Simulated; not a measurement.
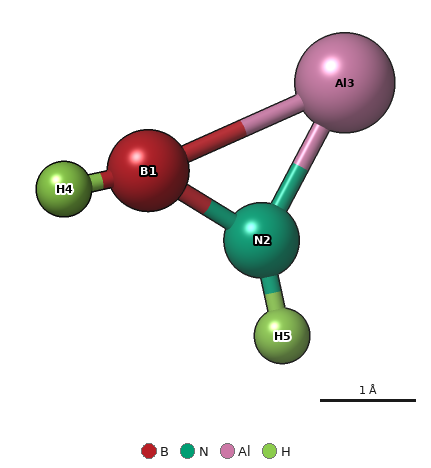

**Figure 1.** The structure (ball-and-stick view, seen at a tilt; atoms are numbered from 1 in the order of the input). Sticks mark near contacts. Bond lengths as drawn: Al–B 2.33 Å, Al–N 1.88 Å, B–H 0.95 Å, B–N 1.47 Å and H–N 1.03 Å.

## Single-point calculation of AlBNH2

System: AlBNH2, multiplicity 2, SMILES [BH]1[NH][Al]1.
Method: UHF-CCSD(T), frozen core/def2-TZVPP.

The geometry is a randomly displaced structure. Figures and captions count atoms from 1; the log counts them from 0 in places.

### The input
```yaml
crystal:
  periodic: [false, false, false]
  atoms:
    - {symbol: B, position_ang: [-0.587220, -0.534846, -0.277437]}
    - {symbol: N, position_ang: [0.381821, 0.476830, 0.170660]}
    - {symbol: Al, position_ang: [1.359124, -0.927177, 0.944679]}
    - {symbol: H, position_ang: [-1.385126, -0.575005, -0.800179]}
    - {symbol: H, position_ang: [0.493307, 1.468168, -0.081082]}
basis:
  gaussian: {orbitals: def2-TZVPP}
magnetization: {spin_polarized: true, initial_magnetization: 1}
correlation: {method: ccsd_t}
scf: {omitted_lower_state_checks: [cluster_reference]}
output: {forces: true}
```

Launched with:
```bash
dft run in.yaml --threads 2 --pin off --events-out ev --progress --plain --max-ram 4352MiB
```

### Output
```
Functional definition: HF
  name "HF"
  cite "Fock, Z. Phys. 61, 126 (1930) doi:10.1007/BF01340294"
  parent pbe
  exchange = exact_x
  correlation = 0
these checks for a lower state are left out or cut short: cluster_reference
799 factors; integrals over basis functions are off by at most 9.2e-4 eV
mean field evaluation 1: about -8763.2443 eV, gradient 2.8e1 eV
mean field evaluation 2: about -8763.2466 eV, gradient 2.8e1 eV
mean field evaluation 4: about -8767.2577 eV, gradient 3.0e0 eV
mean field evaluation 8: about -8767.4186 eV, gradient 3.3e-1 eV
mean field evaluation 16: about -8767.4282 eV, gradient 3.6e-6 eV
mean field -8767.42822354 eV, -322.1970444390 hartree, gradient 3.6e-6 eV, S^2 0.859906; 2 other end points of the search recorded, 0 dependent functions left out
7 core orbitals not correlated: weight in the atoms' cores, before any rotation towards them, 1.000 or more for the frozen orbitals, at most 0.000 for the correlated occupied ones
reference -8767.42822354 eV, -322.1970444390 hartree; 7, 6 occupied and 118, 119 virtual orbitals, 799 factors
second order -9.42446021 eV of doubles, -0.00000000 eV of singles
cycle   1  -9.65817160 eV  change   -2.3e-1 eV  update   9.6e-2
cycle   2  -10.01400310 eV  change   -3.6e-1 eV  update   4.2e-2
cycle   3  -10.13682221 eV  change   -1.2e-1 eV  update   2.7e-2
cycle   4  -10.12881885 eV  change    8.0e-3 eV  update   1.2e-2
cycle   5  -10.13626133 eV  change   -7.4e-3 eV  update   5.5e-3
cycle   6  -10.13872611 eV  change   -2.5e-3 eV  update   2.1e-3
cycle   7  -10.13875017 eV  change   -2.4e-5 eV  update   7.4e-4
cycle   8  -10.13913158 eV  change   -3.8e-4 eV  update   3.3e-4
cycle   9  -10.13914221 eV  change   -1.1e-5 eV  update   1.6e-4
cycle  10  -10.13910894 eV  change    3.3e-5 eV  update   9.4e-5
cycle  11  -10.13916136 eV  change   -5.2e-5 eV  update   6.0e-5
cycle  12  -10.13913597 eV  change    2.5e-5 eV  update   3.7e-5
cycle  13  -10.13915382 eV  change   -1.8e-5 eV  update   2.0e-5
cycle  14  -10.13913639 eV  change    1.7e-5 eV  update   1.0e-5
cycle  15  -10.13913447 eV  change    1.9e-6 eV  update   4.9e-6
cycle  16  -10.13913565 eV  change   -1.2e-6 eV  update   1.9e-6
cycle  17  -10.13913554 eV  change    1.1e-7 eV  update   9.2e-7
cycle  18  -10.13913593 eV  change   -3.9e-7 eV  update   4.2e-7
cycle  19  -10.13913586 eV  change    7.3e-8 eV  update   1.8e-7
```

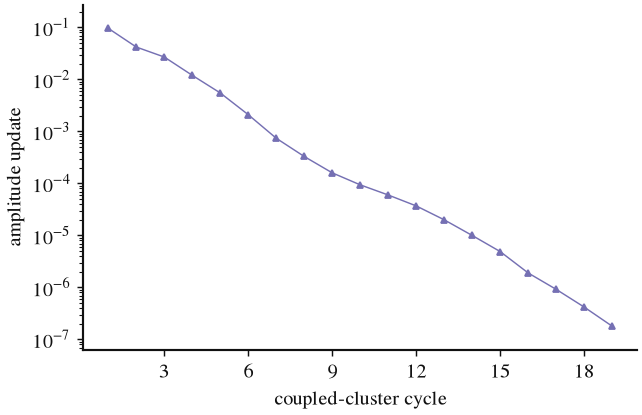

**Figure 2.** Convergence of the coupled-cluster equations: amplitude update against the coupled-cluster cycle. The residual falls at every step.

```
perturbative correction -0.47943349 eV, -0.0176188558 hartree
the calculation of the forces begins
Total energy: -8778.04679289 eV, -322.5872696650 hartree
Atom 0 at    -0.587220    -0.534846    -0.277437 Å, force    10.964159     3.058889     6.728422 eV/Å
Atom 1 at     0.381821     0.476830     0.170660 Å, force    -1.224572    -1.871166    -0.826338 eV/Å
Atom 2 at     1.359124    -0.927177     0.944679 Å, force    -0.260426     0.049944    -0.078697 eV/Å
Atom 3 at    -1.385126    -0.575005    -0.800179 Å, force    -8.897507    -0.590341    -5.811305 eV/Å
Atom 4 at     0.493307     1.468168    -0.081082 Å, force    -0.581655    -0.647327    -0.012082 eV/Å
Dipole moment:    -0.053057     0.321539    -0.139330 e Å
Checks for a lower state left out: cluster_reference
```

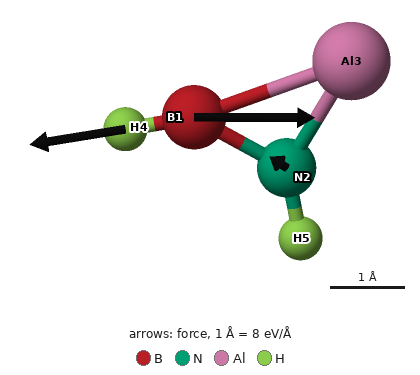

**Figure 3.** Forces on the atoms as black arrows (ball-and-stick view, seen at a tilt; atoms are numbered from 1 in the order of the input); the smallest are left out. The largest act on B1 (13.22 eV/Å); H4 (10.64 eV/Å). The geometry is not a stationary point of this energy.

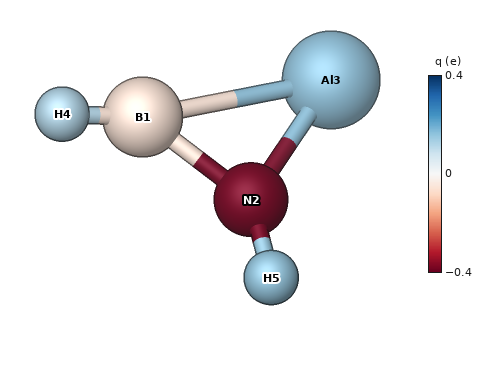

**Figure 4.** Mulliken charges, as the colour of each atom (ball-and-stick view, seen at a tilt; atoms are numbered from 1 in the order of the input). By element: B −0.05, N −0.38, Al +0.17 and H +0.12 to +0.15 e.

### Summary

```tsv
quantity	value
outcome	converged
total energy	−8778.0468 eV
mean-field energy	−8767.4282 eV
CCSD correlation	−10.1391 eV
(T) correction	−0.4794 eV
T1 diagnostic	0.031
⟨S²⟩	0.860
SCF solution under orbital rotations	stable
largest force (length of the vector)	13.223 eV/Å
dipole moment	1.70 D
hardware	2 threads of Arm Neoverse V1, 23 GiB of memory available, shared host
wall time	1.9 min (CPU time 3.7 min)
peak memory	2.4 GiB
```

⟨S²⟩ is 0.86 against 0.75 for a pure state: the solution is spin-contaminated.
